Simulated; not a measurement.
## Single-point calculation of C2H6O

System: C2H6O.
Method: RKS B3LYP-D4/6-31G.

The geometry is one partner of a complex, in the basis of both. The input adds 1 ghost centres (basis functions without nuclei or electrons, not drawn) at the places of a partner molecule, so the energy is that in the basis of the pair. The geometry comes from this level: PBE0-D4/def2-TZVP.

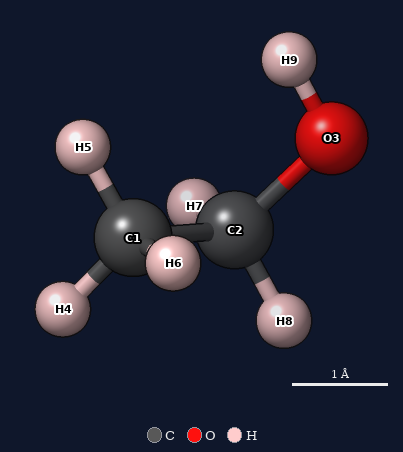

**Figure 1.** The structure as given in the input (ball-and-stick view, seen at a tilt; atoms are numbered from 1 in the order of the input). Bond lengths as drawn: C–C 1.51 Å, C–H 1.09 Å, C–O 1.44 Å and H–O 0.96 Å.

Input
```yaml
crystal:
  periodic: [false, false, false]
  atoms:
    - {symbol: C, position_ang: [0.392349, -0.299381, 1.151717]}
    - {symbol: C, position_ang: [-0.519295, -0.208109, -0.043329]}
    - {symbol: O, position_ang: [-0.023329, 0.711786, -1.037021]}
    - {symbol: H, position_ang: [-0.004201, -1.021056, 1.868729]}
    - {symbol: H, position_ang: [0.466125, 0.662665, 1.666651]}
    - {symbol: H, position_ang: [1.395566, -0.618944, 0.863766]}
    - {symbol: H, position_ang: [-1.529059, 0.094666, 0.249465]}
    - {symbol: H, position_ang: [-0.596952, -1.173469, -0.549382]}
    - {symbol: H, position_ang: [0.153629, 1.544941, -0.588276]}
basis:
  gaussian:
    orbitals: 6-31G
    ghost_atoms:
      - {symbol: K, position_ang: [0.265167, 0.306901, -3.582220]}
hamiltonian: {xc: {name: B3LYP}, dispersion: d4}
```

Machine: 4 threads of Arm Neoverse V1, 23 GiB of memory available, shared host.

Run as:
```bash
dft run in.yaml --threads 4 --pin off --events-out ev --progress --plain --max-ram 9574MiB
```

The program's output
```
Functional definition: B3LYP
  name "B3LYP"
  cite "Stephens, Devlin, Chabalowski & Frisch, J. Phys. Chem. 98, 11623 (1994) doi:10.1021/j100096a001"
  cite "Becke, Phys. Rev. A 38, 3098 (1988) doi:10.1103/PhysRevA.38.3098"
  cite "Lee, Yang & Parr, Phys. Rev. B 37, 785 (1988) doi:10.1103/PhysRevB.37.785"
  cite "Vosko, Wilk & Nusair, Can. J. Phys. 58, 1200 (1980) doi:10.1139/p80-159"
  parameter a0 = 0.2
  parameter ax = 0.72
  parameter ac = 0.81
  exchange = (1 - a0 - ax)*slater_x + ax*b88_x + a0*exact_x
  correlation = (1 - ac)*vwn_rpa_c + ac*lyp_c
677 factors; integrals over basis functions are off by at most 6.6e-4 eV
mean field evaluation 1: about -4212.1609 eV, gradient 5.0e1 eV
mean field evaluation 2: about -4207.9269 eV, gradient 6.9e1 eV
mean field evaluation 4: about -4217.5955 eV, gradient 2.1e0 eV
mean field evaluation 8: about -4217.5884 eV, gradient 7.7e-2 eV
mean field -4217.58844517 eV, -154.9935165757 hartree, gradient 2.1e-5 eV, S^2 0.000000; 0 other end points of the search recorded, 0 dependent functions left out
reference -4217.58883029 eV, -154.9935307289 hartree; 13, 13 occupied and 55, 55 virtual orbitals, 677 factors
Total energy: -4217.74890957 eV, -154.9994135339 hartree
```

Summary

```tsv
quantity	value
outcome	converged
total energy	−4217.7489 eV
mean-field energy	−4217.5888 eV
dispersion energy	−0.1601 eV
SCF solution under orbital rotations	stable
wall time	0.75 s (CPU time 2.6 s)
peak memory	0.56 GiB
```
